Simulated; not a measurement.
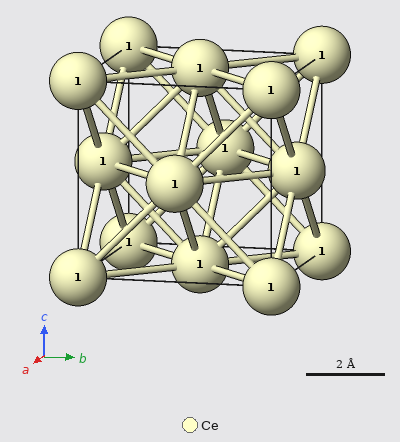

*The structure (ball-and-stick view of the cell 4 times as large as that of the calculation, set on its symmetry axes, seen slightly off an axis; atoms are numbered from 1 in the order of the input).*

# Field-gradient calculation, with input and output: Ce

Ce (Fm-3m, 1 atom in the cell), computed with DFT r2SCAN, scalar-relativistic, plane waves, PAW, no spin polarisation.

The structure derives from an entry of the Crystallography Open Database. Figures and captions count atoms from 1; the log counts them from 0 in places.

## The input
```yaml
crystal:
  lattice:
    - [0.0, 2.5806, 2.5806]
    - [2.5806, 0.0, 2.5806]
    - [2.5806, 2.5806, 0.0]
  atoms:
    - { symbol: Ce, position: [0.0, 0.0, 0.0] }
basis:
  ecutwfc: 500
  ecutrho_ratio: 4
kpoints:
  mp_grid: { grid: [16, 16, 16] }
hamiltonian:
  xc: r2scan
scf:
  occupations: { method: gaussian, width: 0.05 }
output:
  forces: true
  stress: true
  eigenvalues: true
  populations: true
  hubbard: { sites: [{ species: Ce, l: f }] }
  efg: { contact_densities: true }
```

Run on 2 threads of Intel Xeon @ 2.50GHz (Skylake/Cascade Lake), 189 GiB of memory available, shared host.

Launched with:
```bash
dft run input.yaml --threads 2 --pin off --max-ram 5120MiB --backend cpu --events-out ev --progress --plain --runs-dir out
```

## What the program printed
```
Ce: projections on atomic orbitals take those of the free atom [Kr 4d10] 4f1 5s2 5p6 5d1 6s2, of charge +0.00 (hamiltonian.pseudopotentials.projection_atoms); the dataset's partial waves leave at most 1.4e-5 of an orbital's norm unspanned inside its sphere
band count auto-derived: 16 (N_el = 12.0; filled up to band 6; 10 by the electrons, moments and atoms)
Ce: output.efg is read without spin–orbit coupling, which moves field gradients at and beside such atoms by some per cent and up to a factor of two; PAW files take it under magnetization.noncollinear and magnetization.spin_orbit
Engine: dft, x86_64-unknown-linux-gnu
Pseudopotentials: kind: paw
Pseudopotential: Ce, paw, valence charge 12, recommended cutoff 500 eV (meta_gga), Ce.paw
Functional definition: r2SCAN
  parameter k0 = 0.174
  parameter k1 = 0.065
  parameter a1 = 4.9479
  exchange = r2scan_x(k0 = k0, k1 = k1, a1 = a1)
  correlation = r2scan_c
Crystal: 1 atoms, lattice volume = 34.371 Å³
Basis set: ecut = 500 eV, 893 PW (Γ), exchange–correlation on 108×108×108 points (64 copies of the dense FFT grid, shifted against one another)
Bands: 16, of which v1, the nominal top of the filled ones, is band 6 counted from 1 (5 counted from 0)
Symmetry: 48 space group operations
Space group: Fm-3m (ITA 225), of the structure as read, at distance tolerance 3.3e-5 Å
k-points: 145 of 4096
Non-local potential: Ce, projectors of the file, l = 0: 3, l = 1: 2, l = 2: 2, l = 3: 3
PAW form: soft (Blöchl's): semilocal exchange-correlation on the pseudo side does not see the compensation charge
PAW frozen core: Ce, regenerated for the run's functional (the file was generated under x = pbe(κ = 0.804, μ = 0.2195149727645171), c = pbe(β = 0.06672455060314922))
PAW one-centre angular grid: Ce, 2702 points (default); XC on 160 Gauss nodes
Initial density: superposition of atomic densities (chi_scale 0.1, normalization cell)
Initial wavefunctions: pseudopotential atomic-orbital guess
Functional: x = r2scan, c = r2scan; τ floored in thin density (d = 2e-4 eV/Å³)
SCF iter   1: F=—  HF=-6593.173178 eV  |F-HF|=—  |Δ(HF+E_count)|=         —  Δρ=1.68e-1  dr2=5.22e0  dr2_τ=8.00e-2  ethr=3.10e-3  ⟨swp⟩=4.6  Hψ=10563  notcnv=0  defer=39
preconditioner: auto → none  [metal: Δε(μ)=0.011 eV  Ē_g=15.443 eV  σ=0.050 eV  W_gap=0.12  n_scr=8 (ndim 8)  ℏωp=20.0 eV  f_vac=0.002  D(μ)=1.55/eV (n_scr^D=14)  sad-step TF]
SCF iter   2: F=—  HF=-6590.031194 eV  |F-HF|=—  |Δ(HF+E_count)|=    3.14e0  Δρ=8.40e-2  dr2=1.11e0  dr2_τ=1.92e-1  ethr=3.10e-3  ⟨swp⟩=4.1  Hψ=7478  notcnv=0  defer=242
SCF iter   3: F=—  HF=-6589.644256 eV  |F-HF|=—  |Δ(HF+E_count)|=   3.87e-1  Δρ=1.04e-2  dr2=1.05e-2  dr2_τ=6.47e-3  ethr=3.10e-3  ⟨swp⟩=3.9  Hψ=6138  notcnv=0  defer=242
SCF iter   4: F=—  HF=-6589.625348 eV  |F-HF|=—  |Δ(HF+E_count)|=   1.89e-2  Δρ=6.65e-3  dr2=1.66e-2  dr2_τ=3.74e-4  ethr=8.73e-5  ⟨swp⟩=3.0  Hψ=5684  notcnv=0  defer=267
SCF iter   5: F=—  HF=-6589.489148 eV  |F-HF|=—  |Δ(HF+E_count)|=   1.36e-1  Δρ=2.59e-3  dr2=2.45e-3  dr2_τ=2.57e-5  ethr=8.73e-5  ⟨swp⟩=2.8  Hψ=4659  notcnv=0  defer=267
SCF iter   6: F=—  HF=-6589.440899 eV  |F-HF|=—  |Δ(HF+E_count)|=         —  Δρ=5.75e-3  dr2=3.47e-3  dr2_τ=4.43e-4  ethr=2.04e-5  ⟨swp⟩=2.3  Hψ=4738  notcnv=0  defer=222
Mixer restart at iter 6: flushing history
iteration 6: the lowest order of the open f orbitals that was found in this iteration's bands is taken; no other order was found there
SCF iter   7: F=—  HF=-6589.454902 eV  |F-HF|=—  |Δ(HF+E_count)|=   1.40e-2  Δρ=1.33e-3  dr2=1.48e-4  dr2_τ=2.02e-4  ethr=2.04e-5  ⟨swp⟩=2.0  Hψ=4644  notcnv=0  defer=222
SCF iter   8: F=—  HF=-6589.454854 eV  |F-HF|=—  |Δ(HF+E_count)|=         —  Δρ=1.39e-3  dr2=6.24e-4  dr2_τ=5.49e-6  ethr=1.23e-6  ⟨swp⟩=2.0  Hψ=4263  notcnv=0  defer=222
Mixer restart at iter 8: flushing history
SCF iter   9: F=—  HF=-6589.445431 eV  |F-HF|=—  |Δ(HF+E_count)|=   9.42e-3  Δρ=6.26e-4  dr2=9.76e-5  dr2_τ=9.85e-5  ethr=1.23e-6  ⟨swp⟩=2.0  Hψ=4415  notcnv=0  defer=222
SCF iter  10: F=—  HF=-6589.447236 eV  |F-HF|=—  |Δ(HF+E_count)|=   1.81e-3  Δρ=7.22e-4  dr2=1.64e-4  dr2_τ=1.21e-6  ethr=8.13e-7  ⟨swp⟩=2.0  Hψ=4162  notcnv=0  defer=222
SCF iter  11: F=—  HF=-6589.445028 eV  |F-HF|=—  |Δ(HF+E_count)|=   2.21e-3  Δρ=2.84e-4  dr2=6.62e-6  dr2_τ=2.42e-6  ethr=8.13e-7  ⟨swp⟩=2.0  Hψ=4281  notcnv=0  defer=222
SCF iter  12: F=—  HF=-6589.444195 eV  |F-HF|=—  |Δ(HF+E_count)|=   8.33e-4  Δρ=8.30e-6  dr2=2.22e-8  dr2_τ=6.64e-9  ethr=5.52e-8  ⟨swp⟩=3.3  Hψ=5198  notcnv=0  defer=223
SCF iter  13: F=—  HF=-6589.444195 eV  |F-HF|=—  |Δ(HF+E_count)|=   4.74e-8  Δρ=4.39e-6  dr2=5.13e-9  dr2_τ=8.78e-11  ethr=1.85e-10  ⟨swp⟩=2.5  Hψ=3303  notcnv=0  defer=223
SCF iter  14: F=-6589.444195 eV  HF=-6589.444195 eV  |F-HF|=5.24e-8  |Δ(HF+E_count)|=   1.60e-7  Δρ=1.36e-5  dr2=5.89e-8  dr2_τ=7.23e-11  ethr=4.27e-11  ⟨swp⟩=8.8  Hψ=11603  notcnv=0
SCF 1 converged in 14 iterations: F = -6589.444195 eV  dr2 = 5.89e-8
  greatest PAW one-centre occupation: 0.947 electrons in one spin orbital (limit 2), on the Ce atom at site 0 (counted from 0), in its partial waves of l = 0
```

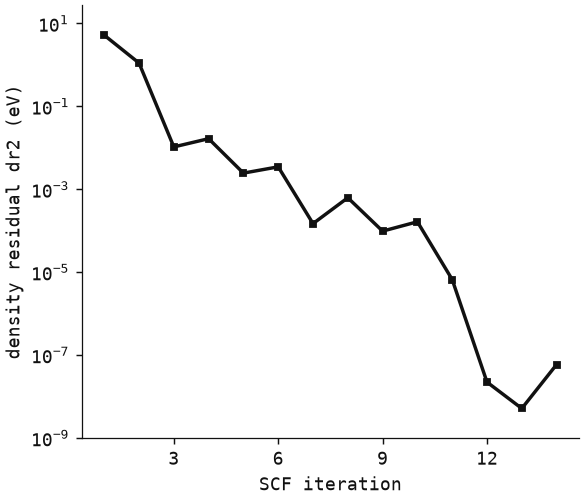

*Convergence of the self-consistent field: density residual dr2 against the SCF iteration.*

The residual falls unevenly and jumps up by a factor of two or more 2 times on the way down.

```
SCF converged after 14 iterations
Free energy (F): -6589.444195 eV
Harris-Foulkes:  -6589.444195 eV  (|F-HF|=5.24e-8)
Internal energy: -6589.439466 eV  (E = F + TS)
E sigma→0 (E₀):  -6589.441831 eV
Entropy (-TS):   -0.004729 eV (-4.729 meV/atom)
Fermi energy:    12.275999 eV
--- Per-component energies (eV) ---
  E_band       = -36.950428
  E_kinetic    = 370.216080
  E_local      = -412.167794  (includes V_loc(G=0)·N_el)
  E_nonlocal   = -45.868834
  E_hartree    = 132.875594
  E_xc         = -218.211943
  E_vxc        = -276.597212  (∫ρ·V_xc dr)
  E_paw        = -5495.364410  (= ΣΔE_a)
  E_vpaw       = 46.759296  (= ΣTr[D̂ρ^β])
  E_aug_tail   = 0.000000  (compensation charges beyond the density's cutoff)
  E_vtau       = 14.961333  (kinetic-family band-sum trace: ∫τ·v_τ [+ j·A + Jᵃ·Aᵃ] dr)
  E_ewald      = -921.000536
  E_core_change = 0.082377  (= ΣΔE_core)
  E_smearing   = -0.004729  (= −TS)
  E_closure    = 0.000000  (closes the sum)
  Σ components = -6589.444195   (vs F -6589.444195, Δ=0.00e0)
--- Forces (eV/Å), atoms counted from 1 ---
  atom   1  Ce     0.00000000    -0.00000000     0.00000000
  max |Σ_I F_I| component: 2.05e-33 eV/Å
--- Stress (GPa, compression-positive) ---
       -7.014822       0.000000       0.000000
        0.000000      -7.014822      -0.000000
        0.000000       0.000000      -7.014822
  P = ⅓ Tr σ = -7.0148 GPa (-70.148 kbar)
--- PAW observables at the nuclei: V_zz in 10²¹ V/m², potentials from the cell's mean, atoms counted from 1 ---
  atom   1  Ce V_zz =    -0.000000   η = 0.0000   by run symmetry: forbidden
            electrostatic potential = -10134.283793 V   contact ρ = 2442057.327432 e/Å³
--- Band table (eV; the first three rows and the last of 145) ---
  k-point 0: bands = ["-23.7438", "-5.3225", "-5.3225", "-5.3225", "8.8971", "12.1285", "12.5942", "12.5942", "12.5942", "13.2581", "13.2581", "13.2581", "14.0337", "14.0337", "14.0337", "16.6361"]
  k-point 1: bands = ["-23.7358", "-5.3858", "-5.3297", "-5.3297", "9.0262", "12.1070", "12.5850", "12.5996", "12.5996", "13.2084", "13.2084", "13.2587", "13.9818", "14.1351", "14.1351", "16.5776"]
  k-point 2: bands = ["-23.7128", "-5.5620", "-5.3500", "-5.3500", "9.3843", "12.0546", "12.5580", "12.6160", "12.6160", "13.1127", "13.1127", "13.2602", "13.8629", "14.3513", "14.3513", "16.4625"]
  k-point 144: bands = ["-23.4547", "-6.2842", "-6.2842", "-5.8724", "11.3377", "12.3733", "12.3733", "12.6684", "12.8104", "12.8904", "12.8904", "13.0106", "13.4830", "13.4830", "15.8928", "19.1972"]
--- Löwdin populations: 1 site ---
  site symbol       q [e]
     0     Ce     11.9821
  spilling = 0.001490 (of n_electrons = 12.000000)
--- Occupation matrices: 1 shell (Löwdin-built; ε = 2.00e-2, provisional) ---
  Ce0 f_4F: site group Oh (m-3m)
  Ce0 f_4F -      Tr n = 0.5206  λ = 0.009 0.009 0.009 0.095 0.095 0.095 0.208  [3× z(x2-y2) 0.33 (T2u 1.00) T2u(1.00) | 3× z3 0.33 (T1u 1.00) T1u(1.00) | xyz 1.00 (A2u 1.00) A2u(1.00)]
  Tr n, λ and their labels are of the run-group-symmetrised matrices; stabiliser: 96 of 96 elements of G0×{1,Θ} (closed), max defect 5.4e-16 at τ = 4.2e-3
```

## File populations.tsv
```
# site	symbol	l	j	q
# orbitals = lowdin
# n_electrons = 12.000000
# spilling = 0.001490
# projection_atom_Ce: [Kr 4d10] 4f1 5s2 5p6 5d1 6s2
0	Ce	0_5S	-	1.923368
0	Ce	0_6S	-	0.600180
0	Ce	1_5P	-	5.914898
0	Ce	2_5D	-	2.502442
0	Ce	3_4F	-	1.041231
```

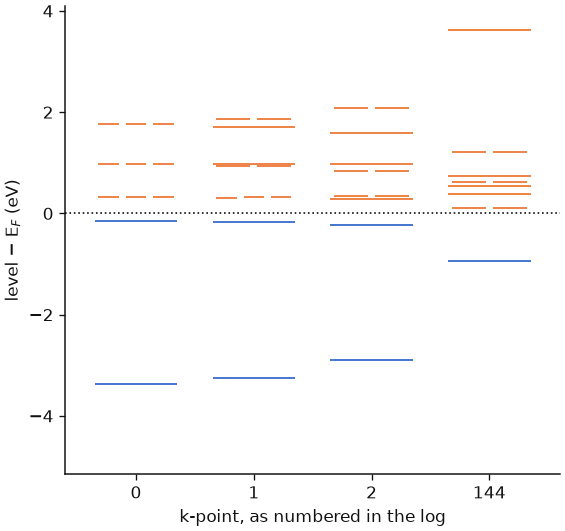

*Kohn–Sham levels near the Fermi level (dotted) at the few k-points that the log prints; levels within 0.02 eV of each other stand side by side.*

The system is metallic on the full mesh.

## Key numbers

| quantity | value |
| --- | --- |
| outcome | converged |
| space group (tolerance 0.01 Å) | Fm-3m (225) |
| electrons treated | 12 |
| free energy | −6589.4442 eV |
| Fermi energy | 12.276 eV |
| gap on the k-point mesh | none (metallic) |
| pressure | −7.01 GPa |
| field gradient V_zz (10²¹ V/m²) | zero at all sites |
| largest force (length of the vector) | under 0.001 eV/Å |
| wall time | 71 s (CPU time 90 s) |
| peak memory | 0.51 GiB |

## Remarks

Warnings of the run: the field gradients leave out spin–orbit coupling. The f shell of Ce is treated without spin polarisation, U or localised f states, so volume, moduli and energies can differ much from those of the real material. The cell is under a tension of 7.0 GPa at this level, so it is not at its equilibrium volume.
